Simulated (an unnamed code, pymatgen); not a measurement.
# Lattice constants of ThTeO: measured and computed

ThTeO, tetragonal, space group P4/nmm (No. 129); a = 4.128 Å and c = 7.558 Å, as measured (Zeitschrift fuer Anorganische und Allgemeine Chemie 571, 162 (1989)). The cell and the atoms were relaxed at zero pressure with three functionals in the unnamed code.

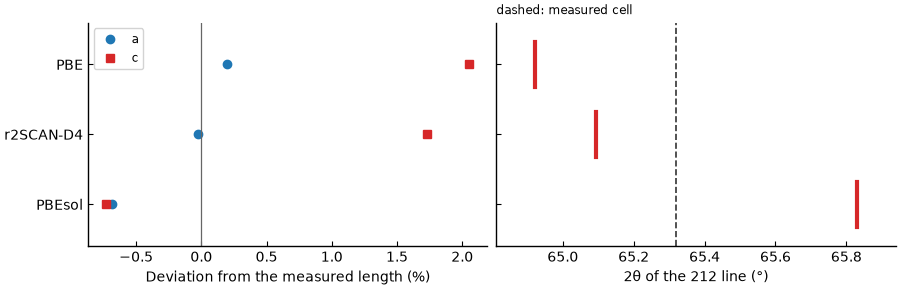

r2SCAN-D4 comes closest to the measured volume (+1.7 %); PBEsol gives the smallest cell (−2.1 %) and PBE the largest (+2.4 %). In a powder pattern that matters: with Co Kα radiation (1.7903 Å) the (212) line stands at 65.32° for the measured cell and between 64.92° and 65.83° for the computed ones. The computed cells leave out thermal expansion and zero-point motion, which usually make a real cell slightly larger; the temperature of the measurement isn't recorded.

```
functional  a (Å)  c (Å)  volume (%)
  measured  4.128  7.558            
    PBEsol  4.100  7.503        −2.1
 r2SCAN-D4  4.127  7.689        +1.7
       PBE  4.136  7.713        +2.4
```

Wall times of the underlying runs (ThTeO), all on 2 threads of Intel Xeon Platinum 8488C (Sapphire Rapids), shared host:

| program | run | level | atoms | k-mesh | cutoff | wall time |
| --- | --- | --- | --- | --- | --- | --- |
| pymatgen | X-ray powder pattern | – | – | – | – | 1.5 s |
| unnamed code | cell relaxation | PBEsol | 6 | 7×7×4 | 420 eV | 34 s |
| unnamed code | cell relaxation | r2SCAN-D4 | 6 | 7×7×4 | 500 eV | 51 s |
| unnamed code | cell relaxation | PBE | 6 | 7×7×4 | 420 eV | 34 s |
